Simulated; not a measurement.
# How long are the bonds of Sc₀.₁₃₉Ga₀.₈₆₁N?

A wurtzite-type alloy, Sc₀.₁₃₉Ga₀.₈₆₁N, in a cell of 72 atoms. Computed with PBE (a plane-wave cutoff of 420 eV and 2 × 2 × 2 k-points). The mixed sites were filled with the most evenly mixed of several hundred random fillings, and cell and atoms were relaxed.

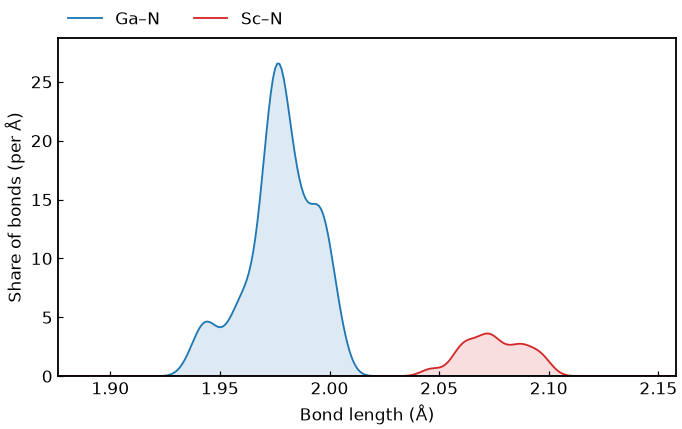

Ga–N bonds average 1.978 Å and Sc–N bonds 2.075 Å. That is a difference of 0.10 Å between atoms that share one kind of site, so the atoms round them have to move. The mean over all bonds is 1.991 Å. The curves are smoothed by 0.005 Å.

Cost of the run (cell relaxation, PBE, Sc5Ga31N36, 72 atoms, k-mesh 2×2×2, cutoff 420 eV): 4.6 min of wall time on 8 threads of Intel Xeon at 2.10GHz (Emerald Rapids), shared host.
